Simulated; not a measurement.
C₂H₂: single-point calculation

System: C₂H₂.
Method: RKS wB97X-V/def2-TZVPPD.

The geometry is one partner of a complex, in the basis of both. The input adds 5 ghost centres (basis functions without nuclei or electrons, not drawn) at the places of a partner molecule, so the energy is that in the basis of the pair. The geometry comes from this level: PBE0-D4/def2-TZVP.

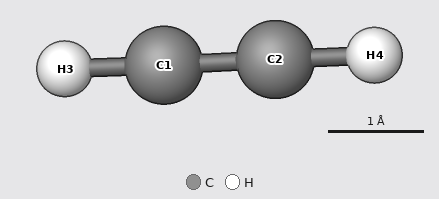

Fig. 1: The structure as given in the input (ball-and-stick view, seen at a tilt; atoms are numbered from 1 in the order of the input).

### Input
```yaml
crystal:
  periodic: [false, false, false]
  atoms:
    - {symbol: C, position_ang: [-0.063551, -0.002106, -1.815328]}
    - {symbol: C, position_ang: [0.998153, -0.096667, -2.361561]}
    - {symbol: H, position_ang: [-1.002017, 0.081646, -1.313863]}
    - {symbol: H, position_ang: [1.937860, -0.180521, -2.855187]}
basis:
  gaussian:
    orbitals: "def2-TZVPPD.json"
    ghost_atoms:
      - {symbol: C, position_ang: [-0.230077, 0.025325, 1.704305]}
      - {symbol: Cl, position_ang: [-1.949841, 0.196581, 1.293398]}
      - {symbol: H, position_ang: [0.320439, 0.835180, 1.232136]}
      - {symbol: H, position_ang: [0.120579, -0.933239, 1.330083]}
      - {symbol: H, position_ang: [-0.131443, 0.073803, 2.786015]}
hamiltonian: {xc: {name: wB97X-V}}
```

Run on 4 threads of Intel Xeon, 15 GiB of memory available, shared host.

Run as:
```bash
dft run in.yaml --threads 4 --pin off --events-out ev --progress --plain --max-ram 9574MiB
```

### Output
```
Functional definition: wB97X-V
  name "wB97X-V"
  cite "Mardirossian & Head-Gordon, Phys. Chem. Chem. Phys. 16, 9904 (2014) doi:10.1039/C3CP54374A"
  cite "Becke, J. Chem. Phys. 107, 8554 (1997) doi:10.1063/1.475007"
  cite "Vydrov & Van Voorhis, J. Chem. Phys. 133, 244103 (2010) doi:10.1063/1.3521275"
  parameter omega = 0.3/bohr
  parameter cx = 0.167
  parameter cx1 = 0.603
  parameter cx2 = 1.194
  parameter css0 = 0.556
  parameter css1 = -0.257
  parameter cos0 = 1.219
  parameter cos1 = -1.850
  parameter b = 6.0
  parameter c = 0.01
  exchange = spin_sum(e_x_unif_sr(omega)*poly(b97_u_x, 1 - cx, cx1, cx2)) + cx*exact_x_sr(omega) + exact_x_lr(omega)
  correlation = spin_sum(e_c_pw_same_spin*poly(b97_u_same, css0, css1))
      + integral(e_c_pw_opposite_spin*poly(b97_u_opposite, cos0, cos1)) + vv10(b, c)
1101 factors; their error is unknown
321 factors; integrals over basis functions are off by at most 3.5e-5 eV
mean field evaluation 1: about -2102.2702 eV, gradient 3.0e1 eV
mean field evaluation 2: about -2103.6771 eV, gradient 1.7e1 eV
mean field evaluation 4: about -2104.3300 eV, gradient 1.0e-1 eV
mean field evaluation 8: about -2104.3291 eV, gradient 5.2e-2 eV
mean field -2104.32909523 eV, -77.3326678844 hartree, gradient 2.0e-5 eV, S^2 0.000000; 0 other end points of the search recorded, 0 dependent functions left out
reference -2104.32909355 eV, -77.3326678225 hartree; 7, 7 occupied and 240, 240 virtual orbitals, 1101 factors
Total energy: -2104.32909355 eV, -77.3326678225 hartree
```

### Key numbers

- outcome: converged
- total energy: −2104.3291 eV
- SCF solution under orbital rotations: stable
- wall time: 3.2 s (CPU time 11 s)
- peak memory: 0.47 GiB
